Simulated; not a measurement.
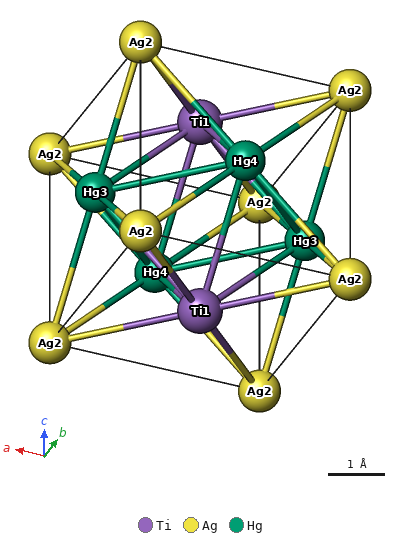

Figure 1. The structure as given in the input (ball-and-stick view of the cell of the calculation, seen at an oblique angle; atoms are numbered from 1 in the order of the input). An atom can appear more than once, as a periodic image.

## Geometry relaxation, with input and output: TiAgHg2 (part 1 of 2)

- system: TiAgHg2 (P4/mmm, 4 atoms in the cell)
- method: DFT LDA, scalar-relativistic, plane waves, PAW, no spin polarisation

The structure derives from an entry of the Crystallography Open Database. Figures and captions count atoms from 1; the log counts them from 0 in places.

**Input**
```yaml
crystal:
  lattice:
    - [4.15, 0.0, 0.0]
    - [0.0, 4.15, 0.0]
    - [0.0, 0.0, 4.06]
  atoms:
    - { symbol: Ti, position: [0.5, 0.5, 0.0] }
    - { symbol: Ag, position: [0.0, 0.0, 0.0] }
    - { symbol: Hg, position: [0.0, 0.5, 0.5] }
    - { symbol: Hg, position: [0.5, 0.0, 0.5] }
basis:
  ecutwfc: 420
kpoints:
  mp_grid: { grid: [10, 10, 10] }
hamiltonian:
  xc: lda
scf:
  occupations: { method: gaussian, width: 0.1 }
output:
  forces: true
  stress: true
  eigenvalues: true
  write_density: true
  write_potential: true
  elf: true
  volumetric_format: npy
relax:
  adjacent_minimum: "off"
  f_tol: 0.005
  max_steps: 80
  cell: { stress_tol: 0.05 }
```

Run on 1 thread of Arm Neoverse V1, 24 GiB of memory available, shared host.

Command:
```bash
dft run input.yaml --threads 1 --pin off --max-ram 3072MiB --backend cpu --events-out ev --progress --plain --runs-dir out
```

**Output**
```
Engine: dft, aarch64-unknown-linux-gnu
Pseudopotentials: kind: paw
Pseudopotential: Ti, paw, valence charge 12, recommended cutoff 420 eV (normal), Ti.paw
Pseudopotential: Ag, paw, valence charge 19, recommended cutoff 420 eV (normal), Ag.paw
Pseudopotential: Hg, paw, valence charge 20, recommended cutoff 420 eV (normal), Hg.paw
Functional definition: SPW92
  exchange = slater_x
  correlation = pw_c
Crystal: 4 atoms, lattice volume = 69.923 Å³
Basis set: ecut = 420 eV, 1357 PW (Γ)
Bands: 43, of which v1, the nominal top of the filled ones, is band 36 counted from 1 (35 counted from 0)
Symmetry: 16 space group operations
Space group: P4/mmm (ITA 123), of the structure as read, at distance tolerance 4.1e-5 Å
k-points: 126 of 1000
Non-local potential: Ti, projectors of the file, l = 0: 3, l = 1: 2, l = 2: 3, l = 3: 1
Non-local potential: Ag, projectors of the file, l = 0: 3, l = 1: 2, l = 2: 2, l = 3: 1
Non-local potential: Hg, projectors of the file, l = 0: 3, l = 1: 2, l = 2: 2, l = 3: 1
PAW form: soft (Blöchl's): semilocal exchange-correlation on the pseudo side does not see the compensation charge
PAW frozen core: Ti, regenerated for the run's functional, and the local potential with it (the file was generated under x = pbe(κ = 0.804, μ = 0.2195149727645171), c = pbe(β = 0.06672455060314922))
PAW frozen core: Ag, regenerated for the run's functional, and the local potential with it (the file was generated under x = pbe(κ = 0.804, μ = 0.2195149727645171), c = pbe(β = 0.06672455060314922))
PAW frozen core: Hg, regenerated for the run's functional, and the local potential with it (the file was generated under x = pbe(κ = 0.804, μ = 0.2195149727645171), c = pbe(β = 0.06672455060314922))
PAW one-centre angular grid: Ti, 590 points (default); XC on 64 Gauss nodes
PAW one-centre angular grid: Ag, 590 points (default); XC on 64 Gauss nodes
PAW one-centre angular grid: Hg, 590 points (default); XC on 64 Gauss nodes
Initial density: superposition of atomic densities (neutral atoms: chi_scale 0, normalization atom), corrected by the library's trained network
Initial wavefunctions: pseudopotential atomic-orbital guess
Functional: x = slater, c = lda
SCF iter   1: F=—  HF=-36953.296100 eV  |F-HF|=—  |Δ(HF+E_count)|=         —  Δρ=1.24e-2  dr2=1.16e-1  ethr=1.77e-3  ⟨swp⟩=5.4  Hψ=16763  notcnv=0
preconditioner: auto → Kerker (q_TF=auto, 2.735 Å⁻¹)  [metal: Δε(μ)=0.003 eV  Ē_g=8.851 eV  σ=0.100 eV  W_gap=0.02  n_scr=26 (ndim 8)  ℏωp=27.7 eV  f_vac=0.000  D(μ)=4.84/eV (n_scr^D=56)]
SCF iter   2: F=—  HF=-36953.280196 eV  |F-HF|=—  |Δ(HF+E_count)|=   1.59e-2  Δρ=6.15e-3  dr2=3.47e-2  ethr=1.63e-4  ⟨swp⟩=2.0  Hψ=6986  notcnv=0  defer=44
SCF iter   3: F=—  HF=-36953.274218 eV  |F-HF|=—  |Δ(HF+E_count)|=   5.98e-3  Δρ=1.02e-3  dr2=1.84e-3  ethr=4.88e-5  ⟨swp⟩=2.0  Hψ=5554  notcnv=0  defer=44
SCF iter   4: F=—  HF=-36953.273900 eV  |F-HF|=—  |Δ(HF+E_count)|=   3.18e-4  Δρ=3.70e-4  dr2=1.69e-4  ethr=2.59e-6  ⟨swp⟩=2.0  Hψ=6112  notcnv=0  defer=44
SCF iter   5: F=—  HF=-36953.273845 eV  |F-HF|=—  |Δ(HF+E_count)|=   5.49e-5  Δρ=9.80e-5  dr2=1.16e-5  ethr=2.38e-7  ⟨swp⟩=2.0  Hψ=7290  notcnv=0  defer=44
SCF iter   6: F=—  HF=-36953.273855 eV  |F-HF|=—  |Δ(HF+E_count)|=   9.73e-6  Δρ=2.55e-5  dr2=5.92e-7  ethr=1.63e-8  ⟨swp⟩=2.0  Hψ=7651  notcnv=0  defer=44
SCF iter   7: F=-36953.273854 eV  HF=-36953.273854 eV  |F-HF|=1.82e-8  |Δ(HF+E_count)|=   1.40e-7  Δρ=8.28e-6  dr2=4.50e-8  ethr=1.41e-10  ⟨swp⟩=11.8  Hψ=32853  notcnv=0
SCF 1 converged in 7 iterations: F = -36953.273854 eV  dr2 = 4.50e-8
  greatest PAW one-centre occupation: 1.002 electrons in one spin orbital (limit 2), on the Ag atom at site 1 (counted from 0), in its partial waves of l = 0
relax step   1: F+E_penalty+E_count = -36953.27385448 eV  Δ(F+E_penalty+E_count) = +0.000e0 eV  max|allowed force component| = 2.201e-28 eV/Å  Δτ_max = 0.0000 Å  P = +3.213 GPa  Ω = 69.923 Å³  (7 SCF iters, dr2 threshold 1.00e-7 eV, accepted)
Crystal: 4 atoms, lattice volume = 74.831 Å³
Basis set: ecut = 420 eV, 1461 PW (Γ)
Initial density: handed on by an earlier stage of this run
Initial wavefunctions: those handed on with the density
iter 1 solved again at ethr=4.77e-4 eV; its pass at ethr=3.10e-3 eV (dr2=3.39e-1 eV) is discarded
SCF iter   1: F=—  HF=-36953.304125 eV  |F-HF|=—  |Δ(HF+E_count)|=         —  Δρ=1.41e-2  dr2=3.39e-1  ethr=4.77e-4  ⟨swp⟩=1.0  Hψ=23072  notcnv=0
preconditioner: auto → Kerker (q_TF=auto, 2.705 Å⁻¹)  [metal: Δε(μ)=0.005 eV  Ē_g=8.576 eV  σ=0.100 eV  W_gap=0.03  n_scr=26 (ndim 8)  ℏωp=26.8 eV  f_vac=0.000  D(μ)=5.33/eV (n_scr^D=56)]
SCF iter   2: F=—  HF=-36953.269094 eV  |F-HF|=—  |Δ(HF+E_count)|=   3.50e-2  Δρ=7.40e-3  dr2=1.10e-1  ethr=4.77e-4  ⟨swp⟩=2.0  Hψ=6086  notcnv=0
SCF iter   3: F=—  HF=-36953.252079 eV  |F-HF|=—  |Δ(HF+E_count)|=   1.70e-2  Δρ=1.25e-3  dr2=3.08e-3  ethr=1.54e-4  ⟨swp⟩=1.4  Hψ=5538  notcnv=0
SCF iter   4: F=—  HF=-36953.251631 eV  |F-HF|=—  |Δ(HF+E_count)|=   4.48e-4  Δρ=5.00e-4  dr2=2.65e-4  ethr=4.34e-6  ⟨swp⟩=2.1  Hψ=7379  notcnv=0
SCF iter   5: F=—  HF=-36953.251553 eV  |F-HF|=—  |Δ(HF+E_count)|=   7.78e-5  Δρ=1.74e-4  dr2=3.72e-5  ethr=3.74e-7  ⟨swp⟩=2.4  Hψ=8364  notcnv=0
SCF iter   6: F=—  HF=-36953.251542 eV  |F-HF|=—  |Δ(HF+E_count)|=   1.06e-5  Δρ=4.69e-5  dr2=2.56e-6  ethr=5.24e-8  ⟨swp⟩=2.0  Hψ=7941  notcnv=0
SCF iter   7: F=-36953.251541 eV  HF=-36953.251542 eV  |F-HF|=2.49e-7  |Δ(HF+E_count)|=   6.86e-7  Δρ=1.68e-5  dr2=3.32e-7  ethr=5.63e-10  ⟨swp⟩=11.3  Hψ=35567  notcnv=0
SCF 2 converged in 7 iterations: F = -36953.251541 eV  dr2 = 3.32e-7
[... from here on the iterations of each SCF are left out, up to the last one ...]
relax step   2: F+E_penalty+E_count = -36953.25154149 eV  Δ(F+E_penalty+E_count) = +2.231e-2 eV  max|allowed force component| = 1.499e-29 eV/Å  Δτ_max = 0.0000 Å  P = -4.727 GPa  Ω = 74.831 Å³  energy of the carried Pulay correction = -1.225e-3 eV  (7 SCF iters, dr2 threshold 4.00e-7 eV, rejected (line search))
Crystal: 4 atoms, lattice volume = 71.797 Å³
Basis set: ecut = 420 eV, 1385 PW (Γ)
preconditioner: auto → Kerker (q_TF=auto, 2.723 Å⁻¹)  [metal: Δε(μ)=0.009 eV  Ē_g=8.506 eV  σ=0.100 eV  W_gap=0.05  n_scr=26 (ndim 8)  ℏωp=27.4 eV  f_vac=0.000  D(μ)=5.56/eV (n_scr^D=72)]
SCF 3 converged in 10 iterations: F = -36953.298716 eV  dr2 = 1.10e-11
relax step   3: F+E_penalty+E_count = -36953.29871636 eV  Δ(F+E_penalty+E_count) = -2.486e-2 eV  max|allowed force component| = 1.104e-28 eV/Å  Δτ_max = 0.0000 Å  P = -0.244 GPa  Ω = 71.797 Å³  energy of the carried Pulay correction = -4.738e-4 eV  (10 SCF iters, accepted)
Crystal: 4 atoms, lattice volume = 71.851 Å³
Basis set: ecut = 420 eV, 1381 PW (Γ)
preconditioner: auto → Kerker (q_TF=auto, 2.723 Å⁻¹)  [metal: Δε(μ)=0.014 eV  Ē_g=8.627 eV  σ=0.100 eV  W_gap=0.08  n_scr=26 (ndim 8)  ℏωp=27.4 eV  f_vac=0.000  D(μ)=5.56/eV (n_scr^D=72)]
SCF 4 converged in 6 iterations: F = -36953.302218 eV  dr2 = 5.68e-9
relax step   4: F+E_penalty+E_count = -36953.30221849 eV  Δ(F+E_penalty+E_count) = -3.502e-3 eV  max|allowed force component| = 7.100e-29 eV/Å  Δτ_max = 0.0000 Å  P = -0.342 GPa  Ω = 71.851 Å³  energy of the carried Pulay correction = -4.820e-4 eV  (6 SCF iters, dr2 threshold 4.00e-7 eV, accepted)
Crystal: 4 atoms, lattice volume = 71.611 Å³
Basis set: ecut = 420 eV, 1405 PW (Γ)
preconditioner: auto → Kerker (q_TF=auto, 2.724 Å⁻¹)  [metal: Δε(μ)=0.010 eV  Ē_g=8.644 eV  σ=0.100 eV  W_gap=0.05  n_scr=26 (ndim 8)  ℏωp=27.4 eV  f_vac=0.000  D(μ)=5.34/eV (n_scr^D=72)]
SCF 5 converged in 6 iterations: F = -36953.325733 eV  dr2 = 5.93e-8
relax step   5: F+E_penalty+E_count = -36953.32573273 eV  Δ(F+E_penalty+E_count) = -2.351e-2 eV  max|allowed force component| = 9.072e-30 eV/Å  Δτ_max = 0.0000 Å  P = -0.057 GPa  Ω = 71.611 Å³  energy of the carried Pulay correction = -3.967e-4 eV  (6 SCF iters, dr2 threshold 4.00e-7 eV, accepted)
Crystal: 4 atoms, lattice volume = 71.247 Å³
Basis set: ecut = 420 eV, 1413 PW (Γ)
preconditioner: auto → Kerker (q_TF=auto, 2.727 Å⁻¹)  [metal: Δε(μ)=0.011 eV  Ē_g=8.690 eV  σ=0.100 eV  W_gap=0.06  n_scr=26 (ndim 8)  ℏωp=27.5 eV  f_vac=0.000  D(μ)=3.80/eV (n_scr^D=30)]
SCF 6 converged in 6 iterations: F = -36953.357773 eV  dr2 = 1.90e-7
  Residual-converged pass: ⟨swp⟩=1.0  Hψ=5925  notcnv=0  max |occ|·‖R‖ = 7.1e-9 eV (tolerance 1.0e-8 eV)  dr2=1.90e-7  dr2_onsite=2.62e-8  max |Δocc| = 1.0e-10
relax step   6: F+E_penalty+E_count = -36953.35777339 eV  Δ(F+E_penalty+E_count) = -3.204e-2 eV  max|allowed force component| = 1.010e-28 eV/Å  Δτ_max = 0.0000 Å  P = +0.601 GPa  Ω = 71.247 Å³  energy of the carried Pulay correction = -2.714e-4 eV  (6 SCF iters, dr2 threshold 4.00e-7 eV, accepted)
Crystal: 4 atoms, lattice volume = 71.275 Å³
Basis set: ecut = 420 eV, 1387 PW (Γ)
preconditioner: auto → Kerker (q_TF=auto, 2.727 Å⁻¹)  [metal: Δε(μ)=0.013 eV  Ē_g=8.710 eV  σ=0.100 eV  W_gap=0.08  n_scr=26 (ndim 8)  ℏωp=27.5 eV  f_vac=0.000  D(μ)=3.27/eV (n_scr^D=30)]
SCF 7 converged in 6 iterations: F = -36953.370447 eV  dr2 = 7.82e-8
relax step   7: F+E_penalty+E_count = -36953.37044722 eV  Δ(F+E_penalty+E_count) = -1.267e-2 eV  max|allowed force component| = 1.073e-28 eV/Å  Δτ_max = 0.0000 Å  P = +0.462 GPa  Ω = 71.275 Å³  energy of the carried Pulay correction = -2.547e-4 eV  (6 SCF iters, dr2 threshold 4.00e-7 eV, accepted)
Crystal: 4 atoms, lattice volume = 71.113 Å³
preconditioner: auto → Kerker (q_TF=auto, 2.728 Å⁻¹)  [metal: Δε(μ)=0.014 eV  Ē_g=8.751 eV  σ=0.100 eV  W_gap=0.08  n_scr=30 (ndim 8)  ℏωp=27.5 eV  f_vac=0.000  D(μ)=1.96/eV (n_scr^D=10)]
SCF 8 converged in 6 iterations: F = -36953.381664 eV  dr2 = 1.31e-7
relax step   8: F+E_penalty+E_count = -36953.38166359 eV  Δ(F+E_penalty+E_count) = -1.122e-2 eV  max|allowed force component| = 1.814e-29 eV/Å  Δτ_max = 0.0000 Å  P = +0.310 GPa  Ω = 71.113 Å³  energy of the carried Pulay correction = -1.785e-4 eV  (6 SCF iters, dr2 threshold 4.00e-7 eV, accepted)
Crystal: 4 atoms, lattice volume = 71.425 Å³
Basis set: ecut = 420 eV, 1419 PW (Γ)
preconditioner: auto → Kerker (q_TF=auto, 2.726 Å⁻¹)  [metal: Δε(μ)=0.015 eV  Ē_g=8.708 eV  σ=0.100 eV  W_gap=0.09  n_scr=26 (ndim 8)  ℏωp=27.4 eV  f_vac=0.000  D(μ)=2.76/eV (n_scr^D=18)]
SCF 9 converged in 6 iterations: F = -36953.380750 eV  dr2 = 3.44e-8
relax step   9: F+E_penalty+E_count = -36953.38075047 eV  Δ(F+E_penalty+E_count) = +9.131e-4 eV  max|allowed force component| = 9.466e-30 eV/Å  Δτ_max = 0.0000 Å  P = -0.035 GPa  Ω = 71.425 Å³  energy of the carried Pulay correction = -2.732e-4 eV  (6 SCF iters, dr2 threshold 4.00e-7 eV, rejected (line search))
Crystal: 4 atoms, lattice volume = 71.323 Å³
Basis set: ecut = 420 eV, 1403 PW (Γ)
preconditioner: auto → Kerker (q_TF=auto, 2.726 Å⁻¹)  [metal: Δε(μ)=0.019 eV  Ē_g=8.727 eV  σ=0.100 eV  W_gap=0.11  n_scr=30 (ndim 8)  ℏωp=27.5 eV  f_vac=0.000  D(μ)=2.17/eV (n_scr^D=18)]
SCF 10 converged in 9 iterations: F = -36953.382818 eV  dr2 = 2.13e-12
relax step  10: F+E_penalty+E_count = -36953.38281791 eV  Δ(F+E_penalty+E_count) = -1.154e-3 eV  max|allowed force component| = 1.373e-28 eV/Å  Δτ_max = 0.0000 Å  P = -0.006 GPa  Ω = 71.323 Å³  energy of the carried Pulay correction = -2.366e-4 eV  (9 SCF iters, accepted)
Crystal: 4 atoms, lattice volume = 71.291 Å³
preconditioner: auto → Kerker (q_TF=auto, 2.726 Å⁻¹)  [metal: Δε(μ)=0.023 eV  Ē_g=8.724 eV  σ=0.100 eV  W_gap=0.13  n_scr=26 (ndim 8)  ℏωp=27.5 eV  f_vac=0.000  D(μ)=2.24/eV (n_scr^D=18)]
SCF 11 converged in 6 iterations: F = -36953.382869 eV  dr2 = 5.21e-10
relax step  11: F+E_penalty+E_count = -36953.38286911 eV  Δ(F+E_penalty+E_count) = -5.121e-5 eV  max|allowed force component| = 1.262e-29 eV/Å  Δτ_max = 0.0000 Å  P = +0.076 GPa  Ω = 71.291 Å³  energy of the carried Pulay correction = -2.299e-4 eV  (6 SCF iters, dr2 threshold 1.10e-8 eV, accepted)
Crystal: 4 atoms, lattice volume = 71.331 Å³
preconditioner: auto → Kerker (q_TF=auto, 2.726 Å⁻¹)  [metal: Δε(μ)=0.023 eV  Ē_g=8.725 eV  σ=0.100 eV  W_gap=0.13  n_scr=26 (ndim 8)  ℏωp=27.5 eV  f_vac=0.000  D(μ)=2.23/eV (n_scr^D=18)]
SCF 12 converged in 6 iterations: F = -36953.382869 eV  dr2 = 3.13e-10
relax step  12: F+E_penalty+E_count = -36953.38286916 eV  Δ(F+E_penalty+E_count) = -5.255e-8 eV  max|allowed force component| = 9.072e-29 eV/Å  Δτ_max = 0.0000 Å  P = +0.001 GPa  Ω = 71.331 Å³  energy of the carried Pulay correction = -2.399e-4 eV  (6 SCF iters, dr2 threshold 1.61e-8 eV, accepted)
Initial wavefunctions: pseudopotential atomic-orbital guess (no wavefunctions were taken with the density)
preconditioner: auto → Kerker (q_TF=auto, 2.726 Å⁻¹)  [metal: Δε(μ)=0.023 eV  Ē_g=8.722 eV  σ=0.100 eV  W_gap=0.13  n_scr=26 (ndim 8)  ℏωp=27.5 eV  f_vac=0.000  D(μ)=2.23/eV (n_scr^D=18)]
SCF 13 converged in 7 iterations: F = -36953.396654 eV  dr2 = 8.14e-12
relax step  13: F+E_penalty+E_count = -36953.39665400 eV  Δ(F+E_penalty+E_count) = -1.378e-2 eV  max|allowed force component| = 1.254e-28 eV/Å  Δτ_max = 0.0000 Å  P = +0.449 GPa  Ω = 71.331 Å³  stress off target by 6.69e-1 GPa  SCF on the basis re-selected at this cell (its energy is not comparable with the rows above)  (7 SCF iters)
basis re-selected at this cell: Δ(F+E_penalty+E_count) = -1.378e-2 eV, ΔP = +0.448 GPa vs the last step (what re-selecting the basis moved, of the pressure what is left beyond the Pulay correction that the steps carried, after the strain that the cell walked since its last selection, with what the two solves' SCF thresholds leave and, on support functions, any second-order correction that the steps lacked; it is no measure of the basis error at this ecutwfc). The dense FFT grid was sized anew with the basis: this SCF ran on 32×32×24 points, the steps before it on 30×30×30, so part of this shift can come from that change (see relax.cell in the input reference). This SCF's stress stands 6.69e-1 GPa from its target on what of the cell is left free (relax.cell.stress_tol is 5.00e-2 GPa) and its largest allowed force component is 1.25e-28 eV/Å (relax.f_tol is 5.00e-3 eV/Å): not within both, so this SCF does not close the relaxation
Crystal: 4 atoms, lattice volume = 71.515 Å³
preconditioner: auto → Kerker (q_TF=auto, 2.725 Å⁻¹)  [metal: Δε(μ)=0.025 eV  Ē_g=8.720 eV  σ=0.100 eV  W_gap=0.14  n_scr=30 (ndim 8)  ℏωp=27.4 eV  f_vac=0.000  D(μ)=1.91/eV (n_scr^D=10)]
SCF 14 converged in 6 iterations: F = -36953.399128 eV  dr2 = 1.28e-8
relax step  14: F+E_penalty+E_count = -36953.39912811 eV  Δ(F+E_penalty+E_count) = -2.474e-3 eV  max|allowed force component| = 2.603e-29 eV/Å  Δτ_max = 0.0000 Å  P = +0.124 GPa  Ω = 71.515 Å³  energy of the carried Pulay correction = -4.548e-5 eV  (6 SCF iters, dr2 threshold 4.00e-7 eV, accepted)
Crystal: 4 atoms, lattice volume = 71.580 Å³
preconditioner: auto → Kerker (q_TF=auto, 2.725 Å⁻¹)  [metal: Δε(μ)=0.047 eV  Ē_g=8.709 eV  σ=0.100 eV  W_gap=0.26  n_scr=30 (ndim 8)  ℏωp=27.4 eV  f_vac=0.000  D(μ)=1.85/eV (n_scr^D=10)]
SCF 15 converged in 6 iterations: F = -36953.399373 eV  dr2 = 2.50e-9
relax step  15: F+E_penalty+E_count = -36953.39937347 eV  Δ(F+E_penalty+E_count) = -2.454e-4 eV  max|allowed force component| = 1.278e-28 eV/Å  Δτ_max = 0.0000 Å  P = +0.013 GPa  Ω = 71.580 Å³  energy of the carried Pulay correction = -6.116e-5 eV  (6 SCF iters, dr2 threshold 9.70e-8 eV, accepted)
iter 1 solved again at ethr=1.99e-8 eV; its pass at ethr=3.10e-3 eV (dr2=1.42e-5 eV) is discarded
SCF iter   1: F=—  HF=-36953.399426 eV  |F-HF|=—  |Δ(HF+E_count)|=         —  Δρ=2.12e-4  dr2=7.57e-7  ethr=1.99e-8  ⟨swp⟩=3.0  Hψ=30563  notcnv=0
preconditioner: auto → Kerker (q_TF=auto, 2.725 Å⁻¹)  [metal: Δε(μ)=0.045 eV  Ē_g=8.704 eV  σ=0.100 eV  W_gap=0.25  n_scr=30 (ndim 8)  ℏωp=27.4 eV  f_vac=0.000  D(μ)=1.85/eV (n_scr^D=10)]
SCF iter   2: F=—  HF=-36953.399435 eV  |F-HF|=—  |Δ(HF+E_count)|=   8.46e-6  Δρ=1.08e-4  dr2=1.98e-7  ethr=1.07e-9  ⟨swp⟩=1.0  Hψ=5418  notcnv=0
SCF iter   3: F=—  HF=-36953.399439 eV  |F-HF|=—  |Δ(HF+E_count)|=   4.38e-6  Δρ=8.39e-7  dr2=3.04e-10  ethr=2.79e-10  ⟨swp⟩=1.0  Hψ=5418  notcnv=0
SCF iter   4: F=—  HF=-36953.399439 eV  |F-HF|=—  |Δ(HF+E_count)|=  4.37e-11  Δρ=3.22e-7  dr2=7.08e-11  ethr=1.00e-12  ⟨swp⟩=2.1  Hψ=9769  notcnv=0
iter 5 did not close the SCF: its close was put off for the readings that it lacked (scf_convergence_deferred on its scf_iter line)
SCF iter   5: F=-36953.399439 eV  HF=-36953.399439 eV  |F-HF|=0.00e0  |Δ(HF+E_count)|=  1.46e-11  Δρ=7.50e-8  dr2=6.45e-12  ethr=1.00e-12  ⟨swp⟩=1.0  Hψ=5418  notcnv=0
iter 6 did not close the SCF: its close was put off for the readings that it lacked (scf_convergence_deferred on its scf_iter line)
SCF iter   6: F=-36953.399439 eV  HF=-36953.399439 eV  |F-HF|=1.46e-11  |Δ(HF+E_count)|=  2.18e-11  Δρ=2.25e-8  dr2=5.69e-13  ethr=1.00e-12  ⟨swp⟩=1.0  Hψ=5418  notcnv=0
iter 7 did not close the SCF: its close was put off for the readings that it lacked (scf_convergence_deferred on its scf_iter line)
SCF iter   7: F=-36953.399439 eV  HF=-36953.399439 eV  |F-HF|=7.28e-12  |Δ(HF+E_count)|=  1.46e-11  Δρ=7.85e-9  dr2=7.65e-14  ethr=1.00e-12  ⟨swp⟩=1.0  Hψ=5418  notcnv=0
iter 8 did not close the SCF: its close was put off for the readings that it lacked (scf_convergence_deferred on its scf_iter line)
SCF iter   8: F=-36953.399439 eV  HF=-36953.399439 eV  |F-HF|=7.28e-12  |Δ(HF+E_count)|=  7.28e-12  Δρ=3.39e-9  dr2=7.07e-15  ethr=1.00e-12  ⟨swp⟩=1.0  Hψ=5418  notcnv=0
SCF iter   9: F=-36953.399439 eV  HF=-36953.399439 eV  |F-HF|=7.28e-12  |Δ(HF+E_count)|=  7.28e-12  Δρ=9.42e-10  dr2=8.29e-16  ethr=1.00e-12  ⟨swp⟩=2.1  Hψ=15576  notcnv=0
SCF 16 converged in 9 iterations: F = -36953.399439 eV  dr2 = 8.29e-16
relax step  16: F+E_penalty+E_count = -36953.39943919 eV  Δ(F+E_penalty+E_count) = -6.573e-5 eV  max|allowed force component| = 1.562e-28 eV/Å  Δτ_max = 0.0000 Å  P = +0.011 GPa  Ω = 71.580 Å³  stress off target by 3.05e-2 GPa  SCF on the basis re-selected at this cell (its energy is not comparable with the rows above)  (9 SCF iters)
```

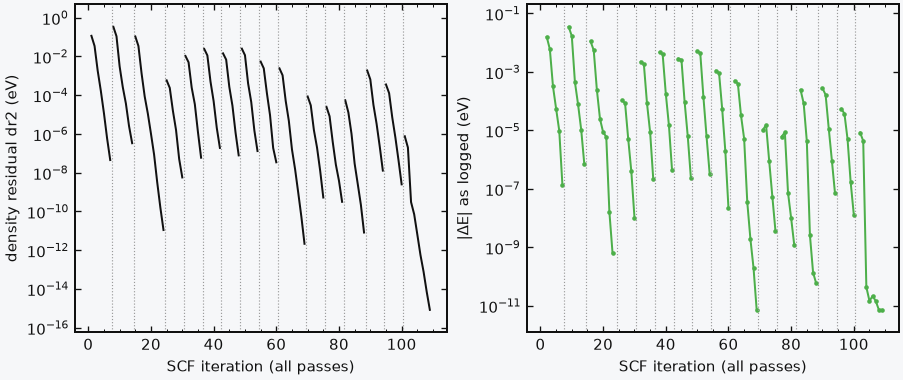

Figure 2. Convergence of the self-consistent field: density residual dr2 and size of the energy change against the SCF iteration. The dotted lines part the SCF passes of the relaxation: geometry steps, rejected trials and re-solves on a re-selected basis. The 16 passes take 6 to 10 iterations each, 109 in all.
